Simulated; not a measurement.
**Dielectric response of CaF2 (111) films**

Aim: the electronic and static ε of fluorite CaF2 (111) from films of several thicknesses in a field.

Program: an electronic-structure code. Level of theory: plane-wave DFT, PBE, built-in PAW, in the first sound run; inputs show where later runs differ. Results are calculated unless marked as measured.

The experiments to compare with:

For CaF2, fluorite (Bridgman-grown crystal machined into a cylinder, 15 K), “Microwave characterisation of CaF2 at cryogenic temperatures using a dielectric resonator technique” (2012, arxiv:1209.0110) gives, by TE011 dielectric resonator: static dielectric constant (real relative permittivity at 29.25 GHz, 15 K) 6.483 ± 0.026 [Microwave value at 29.25 GHz; abstract gives 6.484 at 15 K; uncertainty dominated by …].

Report form: the programs' logs are mostly left out.

## Step 1: Set-up

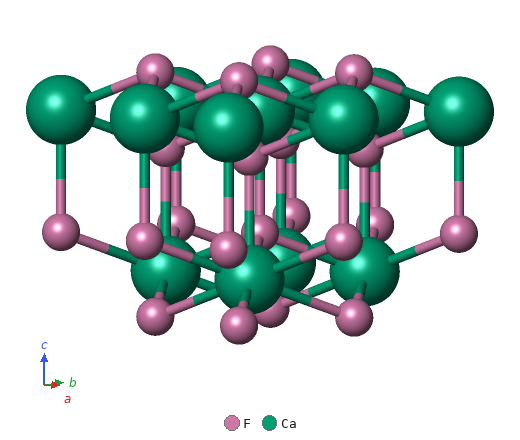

The starting structure, seen from the side, with the c axis up (fluorine pink, calcium teal). 2×2×1 cells are drawn. Some periodic images of atoms are drawn too.

The cell holds 6 atoms: 4 F and 2 Ca. Its edges and angles: a = 3.861 Å, b = 3.861 Å, c = 22.728 Å, α = 90.0°, β = 90.0°, γ = 120.0°. It derives from CaF2 (fluorite CaF2). Vacuum lies along c.

## Step 2: Relaxing the slab, 6 atoms, units 2

The structure is relaxed first, because levels and dipoles at a surface follow the positions of the outer atoms.

input.yaml

```yaml
crystal:
  lattice:
    - [3.86080303, 0.0, 0.0]
    - [-1.93040151, 3.3435535, 0.0]
    - [0.0, 0.0, 22.7284987047]
  atoms:
    - { symbol: F, position: [0.66666667, 0.33333333, 0.3959786397] }
    - { symbol: Ca, position: [0.33333333, 0.66666667, 0.4306524265] }
    - { symbol: F, position: [0.0, 0.0, 0.4653262132] }
    - { symbol: F, position: [0.33333333, 0.66666667, 0.5346737868] }
    - { symbol: Ca, position: [0.0, 0.0, 0.5693475735] }
    - { symbol: F, position: [0.66666667, 0.33333333, 0.6040213603] }
kpoints:
  mp_grid: { grid: [12, 12, 1] }
hamiltonian:
  xc: pbe
scf:
  occupations: { method: fixed }
  convergence: { dr2_threshold: 1.0e-09 }
efield:
  axis: 3
  dipole_correction: true
  ramp_position: 0.97
  ramp_width: 0.06
relax:
  f_tol: 0.003
  max_steps: 100
output:
  eigenvalues: true
  write_potential: true
  write_density: true
  volumetric_format: npy
```

Started as:

```sh
$ dft run input.yaml --threads 4 --pin off --max-ram 12288MiB --backend cpu --events-out ev --progress --plain --runs-dir out
```

It took 16 s on 4 threads of Arm Neoverse V1, shared host; peak memory 0.63 GiB.

Relaxation path:

| step | energy less that of the first step (eV) | largest force component (eV/Å) |
| --- | --- | --- |
| 1 | 0.0000 | 0.1706 |
| 2 | -0.0093 | 0.0660 |
| 3 | -0.0106 | 0.0024 |

The run keeps the 6 symmetry operations that it works with, so distortions that break them were not tested.

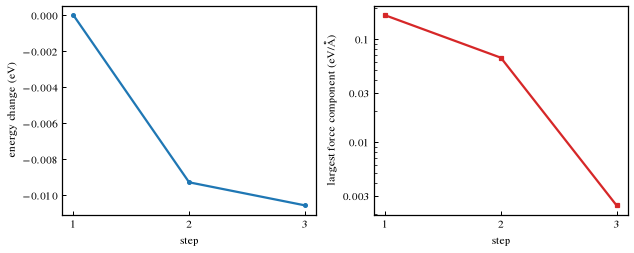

Energy and largest force along the relaxation.

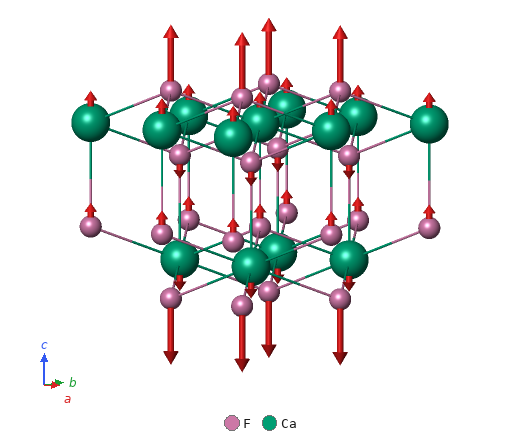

Displacements in the relaxation, exaggerated; the longest in the cell stands for 0.05 Å. 2×2×1 cells are drawn. Some periodic images of atoms are drawn too.

The atoms that moved most (Å):

| atom | dx | dy | dz | length |
| --- | --- | --- | --- | --- |
| F6 | 0.000 | 0.000 | 0.055 | 0.055 |
| F1 | 0.000 | 0.000 | -0.055 | 0.055 |
| Ca5 | 0.000 | 0.000 | 0.015 | 0.015 |
| Ca2 | 0.000 | 0.000 | -0.015 | 0.015 |
| F4 | 0.000 | 0.000 | -0.014 | 0.014 |
| F3 | 0.000 | 0.000 | 0.014 | 0.014 |

The relaxed structure:

```xyz
6
Lattice="3.8608 0.0000 0.0000 -1.9304 3.3436 0.0000 0.0000 0.0000 22.7285" Properties=species:S:1:pos:R:3
F     1.9304    1.1145    8.9454
Ca    0.0000    2.2290    9.7729
F     0.0000    0.0000   10.5900
F     0.0000    2.2290   12.1385
Ca    0.0000    0.0000   12.9556
F     1.9304    1.1145   13.7831
```

This step gave:

| Item | Value |
| --- | --- |
| gap on the k-mesh | 6.617 eV |
| dipole along the normal | 8.83e-8 e·Å |
| ionisation energy, upper face | 8.105 eV |
| electron affinity, upper face | 1.488 eV |

Running mean over 3.152 Å of the planar mean; the ramp of the sawtooth is left out. Table of electron's electrostatic potential energy less the highest filled level by z:

| z (Å) | electron's electrostatic potential energy less the highest filled level (eV) |
| --- | --- |
| 3 | 8.10 |
| 4 | 8.10 |
| 5 | 8.10 |
| 6 | 8.09 |
| 7 | 7.68 |
| 8 | 4.67 |
| 9 | 1.00 |
| 10 | -0.157 |
| 11 | -0.0909 |
| 12 | -0.0937 |
| 13 | -0.134 |
| 14 | 1.88 |
| 15 | 5.70 |
| 16 | 7.96 |
| 17 | 8.10 |
| 18 | 8.10 |
| 19 | 8.10 |

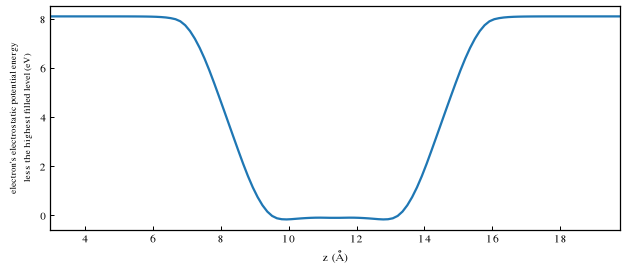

Electron's electrostatic potential energy less the highest filled level against z.

The relaxation took 3 steps and lowered the energy by 0.011 eV; the largest force on the free atoms ends at 0.0024 eV/Å.

The gap is 6.62 eV, with the valence edge 8.10 eV and the conduction edge 1.49 eV under the upper vacuum level.

## Step 3: Single point, 6 atoms, units 2, field 0.1 V/Å

A sawtooth potential applies the field, turning back in the middle of the vacuum. With the dipole correction the typed value is the field outside the slab. The induced dipole is small, so the SCF threshold is tight.

input.yaml

```yaml
crystal:
  lattice:
    - [3.8608030283, -2.9e-09, 0.0]
    - [-1.9304015116, 3.3435535029, 0.0]
    - [0.0, 0.0, 22.7284987047]
  atoms:
    - { symbol: F, position: [0.6666666667, 0.3333333333, 0.3935778044] }
    - { symbol: Ca, position: [0.3333333333, 0.6666666667, 0.4299850727] }
    - { symbol: F, position: [0.0, 0.0, 0.4659356524] }
    - { symbol: F, position: [0.3333333333, 0.6666666667, 0.5340643444] }
    - { symbol: Ca, position: [0.0, 0.0, 0.5700149295] }
    - { symbol: F, position: [0.6666666667, 0.3333333333, 0.6064221966] }
kpoints:
  mp_grid: { grid: [12, 12, 1] }
hamiltonian:
  xc: pbe
scf:
  occupations: { method: fixed }
  convergence: { dr2_threshold: 1.0e-10 }
efield:
  axis: 3
  dipole_correction: true
  ramp_position: 0.9422
  ramp_width: 0.1155
  amplitude: 0.1
output:
  write_potential: true
  write_density: true
  volumetric_format: npy
```

Wall time 6.1 s (4 threads); peak memory 0.6 GiB.

This step gave:

```yaml
gap_on_the_k_mesh: 6.496 eV
dipole_along_the_normal: 0.02678 e·Å
```

The dipole is 0.0268 e·Å, and the gap on the mesh 6.496 eV.

## Step 4: Atoms held, 6 atoms, units 2, field -0.1 V/Å

Edit input.yaml of step 3 so:

```diff
@@ -24,3 +24,3 @@
   ramp_width: 0.1155
-  amplitude: 0.1
+  amplitude: -0.1
 output:
```

Wall time 6 s (4 threads); peak memory 0.6 GiB.

The dipole is -0.0268 e·Å, and the gap on the mesh 6.496 eV.

## Step 5: Response with the atoms held, 6 atoms, units 2

This step: plane-wave DFT, PBE, built-in PAW; response to a field along the normal, atoms held.

The two fields give this film's response with the atoms held: the electronic part.

This step gave:

```
equivalent conductor thickness p/(ε₀AE) : 3.754 Å
distance between the outer atoms        : 4.838 Å
thickness                               : 6.305 Å
```

Local field over the applied field, running mean. From the potentials at -0.1 and 0.1 V/Å; running mean over 3.152 Å, taken twice. Table of local field over applied field by z:

| z (Å) | local field over applied field |
| --- | --- |
| 4 | 0.918 |
| 5 | 0.994 |
| 6 | 0.960 |
| 7 | 0.871 |
| 8 | 0.728 |
| 9 | 0.578 |
| 10 | 0.478 |
| 11 | 0.437 |
| 12 | 0.444 |
| 13 | 0.499 |
| 14 | 0.616 |
| 15 | 0.770 |
| 16 | 0.902 |
| 17 | 0.974 |
| 18 | 0.997 |

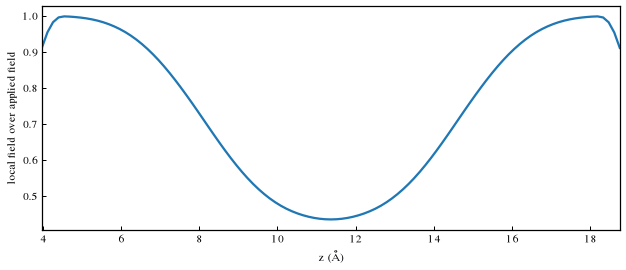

Local field over applied field against z.

The induced electron density oscillates, so the rows of the table below give means over windows of 2 Å about each position, cut where the curve ends. Its maxima inside the range that stand out by 2 % of the span (Å: e/Å³ per V/Å): 8.2: 0.00246, 9.1: 0.00213, 9.8: 5.7e-5, 10.8: 3.4e-4, 11.5: 1.8e-4, 12.4: 0.00178, 13.1: 6.1e-5, 13.9: -9.2e-4. Its minima: 8.8: 9.3e-4, 9.7: -6.1e-5, 10.4: -0.00178, 11.2: -1.8e-4, 11.9: -3.4e-4, 12.9: -5.8e-5, 13.6: -0.00213, 14.5: -0.00246.

Electrons, planar mean, per unit field. Induced electron density against z; means over each step:

| z (Å) | induced electron density (e/Å³ per V/Å) |
| --- | --- |
| 4 | 7.2e-7 |
| 6 | 6.9e-5 |
| 8 | 0.00141 |
| 10 | -3.5e-5 |
| 12 | 3.6e-4 |
| 14 | -0.00147 |
| 16 | -3.4e-4 |
| 18 | -3.2e-6 |

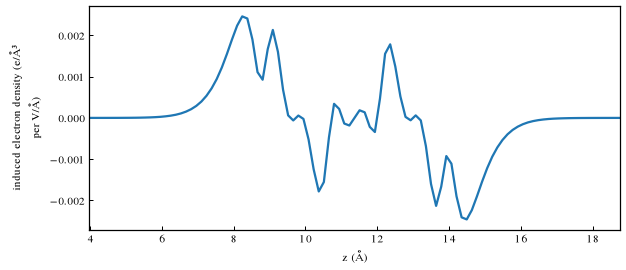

Induced electron density against z.

By hand: between -0.1 and 0.1 V/Å the dipole changes by 0.05356 e·Å, a slope of 0.2678 e·Å²/V. A perfect conductor of thickness t has p = ε₀AEt, so t = 180.95 × 0.2678 / 12.909 = 3.75 Å (e/ε₀ = 180.95 V·Å, A in Å²).

The induced dipole is that of a conductor 3.75 Å thick.

## Step 6: Relaxing in the field, 6 atoms, field 0.05 V/Å

This step: plane-wave DFT, PBE, built-in PAW.

Now the atoms may follow the field. A weak field makes forces of meV/Å to tens of meV/Å, so the force tolerance is set well below the usual one.

Edit input.yaml of step 4 so:

```diff
@@ -22,5 +22,8 @@
   dipole_correction: true
-  ramp_position: 0.9422
-  ramp_width: 0.1155
-  amplitude: -0.1
+  ramp_position: 0.97
+  ramp_width: 0.06
+  amplitude: 0.05
+relax:
+  f_tol: 0.0006
+  max_steps: 70
 output:
```

It took 15 s on 4 threads; peak memory 0.58 GiB.

No atom moved by 0.005 Å in the relaxation.

This step gave:

* gap on the k-mesh: 6.611 eV
* dipole along the normal: 0.02242 e·Å

The relaxation took 5 steps and lowered the energy by 2.3e-4 eV; the largest force on the free atoms ends at 2.1e-4 eV/Å.

The dipole is 0.0224 e·Å, and the gap on the mesh 6.611 eV.

## Step 7: Relaxing in the field, 6 atoms, field -0.05 V/Å

The opposite sign, again from the field-free geometry; the difference of the two cancels what relaxes without a field.

Edit input.yaml of step 6 so:

```diff
@@ -24,3 +24,3 @@
   ramp_width: 0.06
-  amplitude: 0.05
+  amplitude: -0.05
 relax:
```

The job ended after 15 s (4 threads; peak memory 0.58 GiB).

Hardly anything moved in the relaxation; the energy changed by under 0.2 meV an atom.

The relaxation took 5 steps and lowered the energy by 2.3e-4 eV; the largest force on the free atoms ends at 2.1e-4 eV/Å.

The dipole is -0.0224 e·Å, and the gap on the mesh 6.611 eV.

## Step 8: Response with the atoms relaxed, 6 atoms, units 2

This step: plane-wave DFT, PBE, built-in PAW; response to a field along the normal, atoms relaxed.

The two relaxed runs give the static response.

This step gave:

| Item | Value |
| --- | --- |
| equivalent conductor thickness p/(ε₀AE) | 6.286 Å |
| distance between the outer atoms | 4.840 Å |

Local field over the applied field, running mean. From the potentials at -0.05 and 0.05 V/Å; running mean over 3.152 Å, taken twice. Local field over applied field against z:

| z (Å) | local field over applied field |
| --- | --- |
| 4 | 0.999 |
| 6 | 0.942 |
| 8 | 0.527 |
| 10 | 0.0809 |
| 12 | 0.0711 |
| 14 | 0.367 |
| 16 | 0.887 |
| 18 | 0.996 |

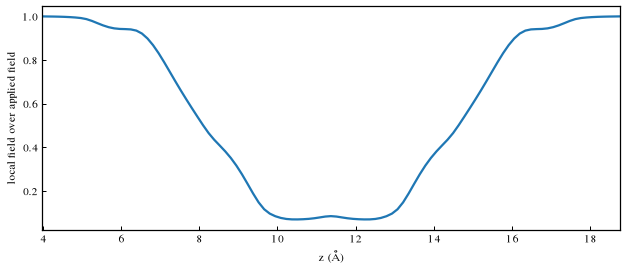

Local field over applied field against z.

The induced dipole is that of a conductor 6.29 Å thick.

## Step 9: Relaxation, 9 atoms, units 3

This step: plane-wave DFT, PBE, built-in PAW.

System of this step: CaF2 (111), 3 units. The cell holds 9 atoms: 6 F and 3 Ca. Its edges and angles: a = 3.861 Å, b = 3.861 Å, c = 25.881 Å, α = 90.0°, β = 90.0°, γ = 120.0°. It derives from CaF2 (fluorite CaF2). Vacuum lies along c.

The next thickness, treated alike, so that differences show the interior and the faces cancel.

input.yaml

```yaml
crystal:
  lattice:
    - [3.86080303, 0.0, 0.0]
    - [-1.93040151, 3.3435535, 0.0]
    - [0.0, 0.0, 25.8808311744]
  atoms:
    - { symbol: F, position: [0.66666667, 0.33333333, 0.3477477187] }
    - { symbol: Ca, position: [0.33333333, 0.66666667, 0.378198175] }
    - { symbol: F, position: [0.0, 0.0, 0.4086486312] }
    - { symbol: F, position: [0.33333333, 0.66666667, 0.4695495437] }
    - { symbol: Ca, position: [0.0, 0.0, 0.5] }
    - { symbol: F, position: [0.66666667, 0.33333333, 0.5304504563] }
    - { symbol: F, position: [0.0, 0.0, 0.5913513688] }
    - { symbol: Ca, position: [0.66666667, 0.33333333, 0.621801825] }
    - { symbol: F, position: [0.33333333, 0.66666667, 0.6522522813] }
kpoints:
  mp_grid: { grid: [12, 12, 1] }
hamiltonian:
  xc: pbe
scf:
  occupations: { method: fixed }
  convergence: { dr2_threshold: 1.0e-09 }
efield:
  axis: 3
  dipole_correction: true
  ramp_position: 0.97
  ramp_width: 0.06
relax:
  f_tol: 0.003
  max_steps: 100
output:
  eigenvalues: true
  write_potential: true
  write_density: true
  volumetric_format: npy
  elf: true
```

The job ended after 40 s (4 threads; peak memory 0.81 GiB; 2.6 min of CPU time).

Step by step:

| step | energy less that of the first step (eV) | largest force component (eV/Å) |
| --- | --- | --- |
| 1 | 0.0000 | 0.1692 |
| 2 | -0.0127 | 0.0634 |
| 3 | -0.0143 | 0.0195 |
| 4 | -0.0145 | 0.0080 |
| 5 | -0.0145 | 0.0011 |

The run keeps the 6 symmetry operations that it works with, so distortions that break them were not tested.

The atoms that moved most (Å):

| atom | dx | dy | dz | length |
| --- | --- | --- | --- | --- |
| F9 | 0.000 | 0.000 | 0.087 | 0.087 |
| F1 | 0.000 | 0.000 | -0.087 | 0.087 |
| Ca2 | 0.000 | 0.000 | -0.046 | 0.046 |
| Ca8 | 0.000 | 0.000 | 0.046 | 0.046 |
| F4 | 0.000 | 0.000 | -0.026 | 0.026 |
| F6 | 0.000 | 0.000 | 0.026 | 0.026 |
| F7 | 0.000 | 0.000 | 0.022 | 0.022 |
| F3 | 0.000 | 0.000 | -0.022 | 0.022 |

The relaxation took 5 steps and lowered the energy by 0.014 eV; the largest force on the free atoms ends at 0.0011 eV/Å.

The gap is 6.70 eV, with the valence edge 8.13 eV and the conduction edge 1.43 eV under the upper vacuum level.

## Step 10: Atoms held, 9 atoms, units 3, field 0.1 V/Å

input.yaml

```yaml
crystal:
  lattice:
    - [3.8608030283, -2.9e-09, 0.0]
    - [-1.9304015116, 3.3435535029, 0.0]
    - [0.0, 0.0, 25.8808311744]
  atoms:
    - { symbol: F, position: [0.6666666667, 0.3333333333, 0.3443817003] }
    - { symbol: Ca, position: [0.3333333333, 0.6666666667, 0.3764016717] }
    - { symbol: F, position: [0.0, 0.0, 0.4077834708] }
    - { symbol: F, position: [0.3333333333, 0.6666666667, 0.4685589509] }
    - { symbol: Ca, position: [0.0, 0.0, 0.5000000001] }
    - { symbol: F, position: [0.6666666667, 0.3333333333, 0.5314410487] }
    - { symbol: F, position: [0.0, 0.0, 0.5922165295] }
    - { symbol: Ca, position: [0.6666666667, 0.3333333333, 0.6235983281] }
    - { symbol: F, position: [0.3333333333, 0.6666666667, 0.6556182999] }
kpoints:
  mp_grid: { grid: [12, 12, 1] }
hamiltonian:
  xc: pbe
scf:
  occupations: { method: fixed }
  convergence: { dr2_threshold: 1.0e-10 }
efield:
  axis: 3
  dipole_correction: true
  ramp_position: 0.9505
  ramp_width: 0.099
  amplitude: 0.1
output:
  write_potential: true
  write_density: true
  volumetric_format: npy
```

It took 11 s on 4 threads; peak memory 0.8 GiB; 43 s of CPU time.

The dipole is 0.0396 e·Å, and the gap on the mesh 6.397 eV.

## Step 11: Single point, 9 atoms, units 3, field -0.1 V/Å

Edit input.yaml of step 10 so:

```diff
@@ -27,3 +27,3 @@
   ramp_width: 0.099
-  amplitude: 0.1
+  amplitude: -0.1
 output:
```

The job ended after 11 s (4 threads; peak memory 0.8 GiB).

The dipole is -0.0396 e·Å, and the gap on the mesh 6.397 eV.

## Step 12: Response with the atoms held, 9 atoms, units 3

This step: plane-wave DFT, PBE, built-in PAW; response to a field along the normal, atoms held.

Local field over the applied field, running mean. From the potentials at -0.1 and 0.1 V/Å; running mean over 3.152 Å, taken twice. The local field over applied field by z:

| z (Å) | local field over applied field |
| --- | --- |
| 5 | 0.993 |
| 6 | 0.959 |
| 7 | 0.867 |
| 8 | 0.723 |
| 9 | 0.575 |
| 10 | 0.479 |
| 11 | 0.442 |
| 12 | 0.437 |
| 13 | 0.438 |
| 14 | 0.437 |
| 15 | 0.444 |
| 16 | 0.487 |
| 17 | 0.591 |
| 18 | 0.742 |
| 19 | 0.881 |
| 20 | 0.965 |
| 21 | 0.995 |

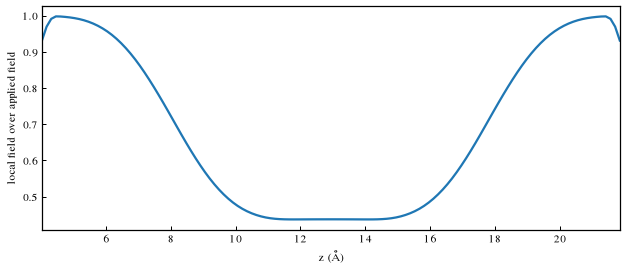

Local field over applied field, plotted against z.

The induced dipole is that of a conductor 5.55 Å thick.

## Step 13: Relaxing in the field, 9 atoms, units 3, field 0.05 V/Å

This step: plane-wave DFT, PBE, built-in PAW.

The same pair of relaxations in the field for this thickness.

Edit input.yaml of step 11 so:

```diff
@@ -25,5 +25,8 @@
   dipole_correction: true
-  ramp_position: 0.9505
-  ramp_width: 0.099
-  amplitude: -0.1
+  ramp_position: 0.97
+  ramp_width: 0.06
+  amplitude: 0.05
+relax:
+  f_tol: 0.0006
+  max_steps: 70
 output:
```

Wall time 24 s (4 threads); peak memory 0.75 GiB.

Hardly anything moved in the relaxation; the energy changed by under 0.2 meV an atom.

The relaxation took 4 steps and lowered the energy by 3.2e-4 eV; the largest force on the free atoms ends at 2.2e-4 eV/Å.

The dipole is 0.0326 e·Å, and the gap on the mesh 6.682 eV.

## Step 14: Field on, atoms free, 9 atoms, units 3, field -0.05 V/Å

Edit input.yaml of step 13 so:

```diff
@@ -27,3 +27,3 @@
   ramp_width: 0.06
-  amplitude: 0.05
+  amplitude: -0.05
 relax:
```

It took 24 s on 4 threads; peak memory 0.75 GiB; 93 s of CPU time.

Hardly anything moved in the relaxation; the energy changed by under 0.2 meV an atom.

The relaxation took 4 steps and lowered the energy by 3.2e-4 eV; the largest force on the free atoms ends at 2.2e-4 eV/Å.

The dipole is -0.0326 e·Å, and the gap on the mesh 6.682 eV.

## Step 15: Response with the atoms relaxed, 9 atoms, units 3

This step: plane-wave DFT, PBE, built-in PAW; response to a field along the normal, atoms relaxed.

Local field over the applied field, running mean. From the potentials at -0.05 and 0.05 V/Å; running mean over 3.152 Å, taken twice. Table of local field over applied field by z:

| z (Å) | local field over applied field |
| --- | --- |
| 5 | 0.990 |
| 6 | 0.937 |
| 7 | 0.804 |
| 8 | 0.516 |
| 9 | 0.294 |
| 10 | 0.0896 |
| 11 | 0.0995 |
| 12 | 0.0891 |
| 13 | 0.112 |
| 14 | 0.0894 |
| 15 | 0.0999 |
| 16 | 0.0932 |
| 17 | 0.326 |
| 18 | 0.548 |
| 19 | 0.837 |
| 20 | 0.938 |
| 21 | 0.993 |

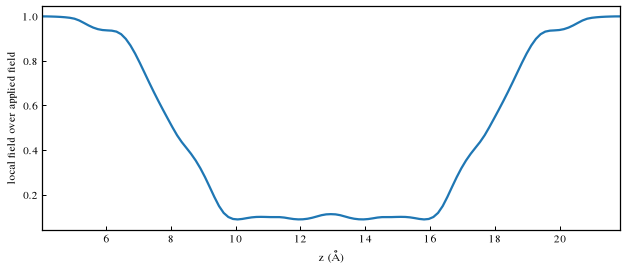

Local field over applied field, plotted against z.

The induced dipole is that of a conductor 9.15 Å thick.

[end of part 1 of 3]

[Logs are printed without paths, hosts, clocks, repeated set-up lines and the standing remarks that a program may print on its own settings, such as how far it seeks lower states.]

[Hosts, paths, dates, database ids (printed as entryN), source tags and the programs' standing remarks are cut or masked in the printed files.]

[Maps of the electrostatic potential energy from the program leave out the sawtooth potential of an applied field or a dipole correction, so their vacuum need not be flat; planar profiles and work functions include it.]
